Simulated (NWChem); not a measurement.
**One shape, several levels: C2H4O (oxirane)**

Aim: a comparison of 6 runs (HF/3-21G, HF/def2-SVPD, B3LYP/6-31G*, BP86/pcseg-1, PBE0/def2-SVP, TPSS/def2-SVP) of C2H4O (oxirane). 

Program for the calculation: NWChem 7.3.0.

**Experimental background.**

Oxirane is a three-membered ring of two CH$_2$ groups bridged by oxygen, with $C_{2v}$ symmetry; its $b$ axis is the twofold axis through the oxygen atom, its $a$ axis runs along the C–C direction, and its $c$ axis is normal to the ring [3]. The ground-state rotational constants of the main isotopologue, from millimetre and submillimetre spectra of the room-temperature gas, are $A = 25483.86273(9)$, $B = 22120.87303(7)$ and $C = 14097.82581(8)$ MHz in the A reduction, representation I$^r$ [1]. Figures in parentheses are one standard deviation in the last digits, here and below.

The same reduction and representation serve for two rarer species observed in natural abundance. With one $^{13}$C the constants are $A = 25291.99778(17)$, $B = 21597.97459(13)$ and $C = 13825.77925(14)$ MHz; with $^{18}$O they are $A = 23992.43450(20)$, $B = 22121.17197(14)$ and $C = 13628.24006(9)$ MHz [1]. Because oxygen lies on the $b$ axis, its substitution lowers $A$ and $C$ but leaves $B$ within 0.3 MHz of the main species.

Deuterated samples were synthesized, and their constants are given in the S reduction, representation III$^l$. For c-C$_2$H$_3$DO they are $A = 24252.67022(4)$, $B = 19905.49384(4)$ and $C = 13327.59208(5)$ MHz [2]. For c-CD$_2$CH$_2$O, with both deuterium atoms on one carbon, they are $A = 23062.78667(4)$, $B = 18013.45132(3)$ and $C = 12727.73591(3)$ MHz [3]. For the main species, changing the reduction or representation moves the constants by up to a few hundredths of a megahertz [1], far more than the fit uncertainties, so the convention has to be matched before the last digits are compared.

All these constants include zero-point vibration, which typically places them below the values for the static equilibrium structure by something of the order of 1%.

The dipole moment of the main isotopologue lies along $b$ and is 1.90 D [1][2][3]. All three papers take it from one earlier measurement, raised by 0.02 D to follow a newer reference value for the dipole of OCS.

Sources

[1] "Rotational spectroscopy of isotopic oxirane, $c$-C$_2$H$_4$O" (2022, arXiv:2201.09266)
[2] "Rotational spectroscopy of mono-deuterated oxirane ($c$-C$_2$H$_3$DO) and its detection towards IRAS 16293$-$2422 B" (2022, arXiv:2209.01414)
[3] "Rotational spectroscopy of oxirane-\textit{2,2}-$d_2$, $c$-CD$_2$CH$_2$O, and its tentative detection toward IRAS 16293$-$2422~B" (2023, arXiv:2304.12045)

The runs below aren't set against these values.

## 1. Starting point

C2H4O: 7 atoms, total charge 0, spin state singlet. SMILES: `C1CO1`. Geometry: relaxed at PBE0-D4/def2-TZVP.

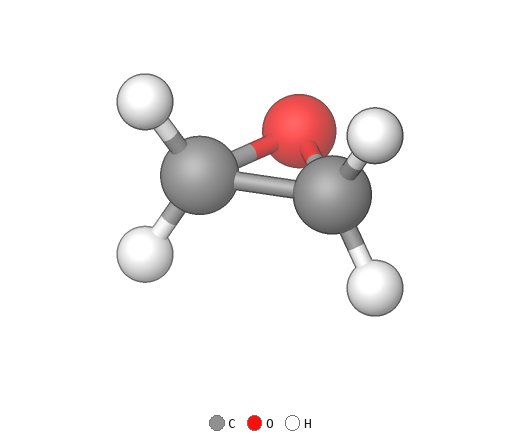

The structure, seen from a chosen angle (carbon grey, oxygen red, hydrogen white).

## 2. Energy and gradient at HF/3-21G (run 1)

Input file run.nw:

```
echo
start run
title "C2H4O"
memory 2200 mb

geometry noautosym nocenter noautoz
  C    -0.604500   -0.272900   -0.303700
  C     0.650000    0.164200    0.297000
  O    -0.339900    1.100600   -0.086300
  H    -0.619200   -0.584700   -1.344900
  H    -1.378400   -0.703100    0.326900
  H     0.797000    0.054800    1.368500
  H     1.556200    0.173200   -0.303300
end

basis "ao basis" spherical bse
  * library 3-21G
end

scf
  thresh 1e-08
  maxiter 80
  print medium
end

task scf gradient
```

On the command line:

```sh
nwchem run.nw > run.out
```

The log of the run:

```text
[...]
  functions       =    35
[...]
  wavefunction    = RHF
[...]
         Total SCF energy =   -151.996839858842
      One-electron energy =   -356.372863998920
      Two-electron energy =    128.668620558498
 Nuclear repulsion energy =     75.707403581580
        Time for solution =      0.6s
[...]
                         RHF ENERGY GRADIENTS
    atom               coordinates                        gradient
                 x          y          z           x          y          z
   1 C      -1.142339  -0.515706  -0.573910    0.022881   0.039027   0.013117
   2 C       1.228322   0.310293   0.561249   -0.040494   0.016982  -0.017187
   3 O      -0.642318   2.079832  -0.163083    0.015961  -0.050786   0.003644
   4 H      -1.170118  -1.104923  -2.541492   -0.000124  -0.002251  -0.010866
   5 H      -2.604798  -1.328666   0.617751   -0.008130  -0.003515   0.006744
   6 H       1.506112   0.103557   2.586090    0.000955  -0.000355   0.011097
   7 H       2.940792   0.327301  -0.573154    0.008952   0.000899  -0.006548
[...]
```

Wall time 1.3 s (1 thread of Intel Xeon 6975P-C (Granite Rapids), shared host); peak memory 0.096 GiB.

## 3. Energy and gradient at HF/def2-SVPD (run 2)

Input file c2h4o.nw:

```
start c2h4o
title "C2H4O gradient"
memory total 2200 mb
charge 0

geometry noautosym nocenter noautoz
 C       -0.604500      -0.272900      -0.303700
 C        0.650000       0.164200       0.297000
 O       -0.339900       1.100600      -0.086300
 H       -0.619200      -0.584700      -1.344900
 H       -1.378400      -0.703100       0.326900
 H        0.797000       0.054800       1.368500
 H        1.556200       0.173200      -0.303300
end

basis spherical bse
 C library def2-SVPD
 O library def2-SVPD
 H library def2-SVPD
end

scf
 thresh 1e-08
 maxiter 80
end

task scf gradient
```

On the command line:

```sh
nwchem c2h4o.nw > c2h4o.out
```

The log of the run:

```text
[...]
  functions       =    95
[...]
  wavefunction    = RHF
[...]
         Total SCF energy =   -152.761090923886
      One-electron energy =   -357.436931969382
      Two-electron energy =    128.968437463916
 Nuclear repulsion energy =     75.707403581580
        Time for solution =      9.7s
[...]
                         RHF ENERGY GRADIENTS
    atom               coordinates                        gradient
                 x          y          z           x          y          z
   1 C      -1.142339  -0.515706  -0.573910   -0.004470  -0.009714  -0.002757
   2 C       1.228322   0.310293   0.561249    0.009058  -0.004969   0.003764
   3 O      -0.642318   2.079832  -0.163083   -0.006511   0.020768  -0.001497
   4 H      -1.170118  -1.104923  -2.541492    0.000855  -0.001581  -0.002496
   5 H      -2.604798  -1.328666   0.617751   -0.001245  -0.001924   0.002107
   6 H       1.506112   0.103557   2.586090    0.000110  -0.001457   0.002759
   7 H       2.940792   0.327301  -0.573154    0.002201  -0.001124  -0.001881
[...]
```

Wall time 12 s (1 thread of Intel Xeon 6975P-C (Granite Rapids), shared host); peak memory 0.099 GiB.

Runs 3 to 5 aren't shown in full; the table further down has their settings and results.

## 4. Energy and forces at TPSS/def2-SVP (run 6)

Input file work.xyz:

```xyz
7
C2H4O
C     -0.604500    -0.272900    -0.303700
C      0.650000     0.164200     0.297000
O     -0.339900     1.100600    -0.086300
H     -0.619200    -0.584700    -1.344900
H     -1.378400    -0.703100     0.326900
H      0.797000     0.054800     1.368500
H      1.556200     0.173200    -0.303300
```

Input file run.py:

```python
from ase.io import read
from ase.calculators.nwchem import NWChem

molecule = read('work.xyz')

calc = NWChem(
    label='work',
    theory='dft',
    memory='2200 mb',
    basis='def2-SVP',
    basispar='spherical bse',
    dft={'xc': 'xtpss03 ctpss03', 'mult': '1', 'grid': 'xfine', 'convergence': 'energy 1e-08', 'iterations': '100', 'mulliken': None},
)
molecule.calc = calc

forces = molecule.get_forces()
print(f"energy = {molecule.get_potential_energy():.6f} eV")
print("forces (eV/A):")
for s, f in zip(molecule.symbols, forces):
    print(f"{s:2s} {f[0]:10.5f} {f[1]:10.5f} {f[2]:10.5f}")
print("dipole (e A):", molecule.get_dipole_moment().round(4))
```

On the command line:

```sh
export ASE_NWCHEM_COMMAND="nwchem PREFIX.nwi > PREFIX.nwo"
python run.py
```

The log of the run:

```text
energy = -4182.415670 eV
forces (eV/A):
C    -0.14558   -0.13344   -0.07364
C     0.19366   -0.01666    0.08680
O    -0.21335    0.67774   -0.04849
H    -0.04103   -0.19175   -0.45796
H    -0.35918   -0.24066    0.24384
H     0.12341   -0.07230    0.47468
H     0.44202   -0.02293   -0.22523
dipole (e A): [ 0.1121 -0.3571  0.0256]
```

The calculator wrote work.nwi:

```
title "work"

permanent_dir work

scratch_dir work

start work

geometry units angstrom nocenter noautosym noautoz
  C  -6.0450000000000004e-01 -2.7289999999999998e-01 -3.0370000000000003e-01
  C  6.5000000000000002e-01 1.6420000000000001e-01 2.9699999999999999e-01
  O  -3.3989999999999998e-01 1.1006000000000000e+00 -8.6300000000000002e-02
  H  -6.1919999999999997e-01 -5.8470000000000000e-01 -1.3449000000000000e+00
  H  -1.3784000000000001e+00 -7.0309999999999995e-01 3.2690000000000002e-01
  H  7.9700000000000004e-01 5.4800000000000001e-02 1.3685000000000000e+00
  H  1.5562000000000000e+00 1.7319999999999999e-01 -3.0330000000000001e-01
end

memory 2200 mb

basis spherical bse noprint
   * library def2-SVP
end

dft
  xc xtpss03 ctpss03
  mult 1
  grid xfine
  convergence energy 1e-08
  iterations 100
  mulliken
end

task dft gradient
```

work.nwo:

```text
Northwest Computational Chemistry Package (NWChem) 7.3.0
             --------------------------------------------------------

           Job information
           ---------------

    nwchem branch   = 7.3.0
    use scalapack   = T
    input           = work.nwi
    prefix          = work.
    data base       = work/work.db
    status          = startup
    nproc           =        1

           Memory information
           ------------------

    heap     =     72089596 doubles =      550.0 Mbytes
    stack    =     72089601 doubles =      550.0 Mbytes
    global   =    144179200 doubles =     1100.0 Mbytes (distinct from heap & stack)
    total    =    288358397 doubles =     2200.0 Mbytes
    verify   = yes
    hardfail = no

[... 112 lines left out ...]
  convergence criterion.
[... 36 lines left out ...]
          Spatial weights used:  Erf1
[... 83 lines left out ...]
         Total DFT energy =     -153.700942195460
[... 3 lines left out ...]
 Nuclear repulsion energy =       75.707403581580
[... 511 lines left out ...]
          Convergence on gradient requested:  5.00D-04
[... 23 lines left out ...]
          total energy or number of iterations.
[... 38 lines left out ...]
                 ----------------------------------------
                 |  Time  |  1-e(secs)   |  2-e(secs)   |
                 ----------------------------------------
                 |  CPU   |       0.00   |       0.43   |
                 ----------------------------------------
                 |  WALL  |       0.00   |       0.43   |
                 ----------------------------------------

 Task  times  cpu:       18.5s     wall:       18.5s
 Total times  cpu:       18.6s     wall:       18.6s
```

It took 20 s on 1 thread of Intel Xeon 6975P-C (Granite Rapids), shared host; peak memory 0.13 GiB.

## 5. Overview of the runs

```csv
run,level,Cartesian functions,iteration cap,energy (Eh),dipole moment (D),HOMO energy (eV),LUMO energy (eV),wall time
1,HF/3-21G,no,80,-151.996840,2.61,-12.05,7.45,1.3 s
2,HF/def2-SVPD,no,80,-152.761091,2.24,-12.37,2.76,12 s
3,B3LYP/6-31G* (Cartesian functions),yes,100,-153.785899,–,–,–,13 s
4,BP86/pcseg-1,no,100,-153.760618,1.91,–,–,13 s
5,PBE0/def2-SVP,no,100,-153.496766,1.93,-7.72,2.29,14 s
6,TPSS/def2-SVP,no,100,-153.700942,1.80,-6.07,1.69,20 s
```

## 6. What came out

| quantity | value |
| --- | --- |
| run 6: total energy | -153.70094 Eh |
| run 6: dipole moment | 1.80 D |
| run 6: HOMO energy | -6.07 eV |
| run 6: LUMO energy | 1.69 eV |
| run 6: HOMO–LUMO gap | 7.76 eV |
| run 6: largest force on an atom | 0.712 eV/Å |

**Reading.** Over runs 1, 2, 4, 5, 6 the dipole moment (its size) runs from 1.80 D (TPSS/def2-SVP) to 2.61 D (HF/3-21G). The two ends differ in method and basis. Over runs 1, 2, 5, 6 the HOMO–LUMO gap runs from 7.76 eV (TPSS/def2-SVP) to 19.50 eV (HF/3-21G). Totals of different functionals can't be ranked against each other. All runs together took 73 s, the longest 20 s.
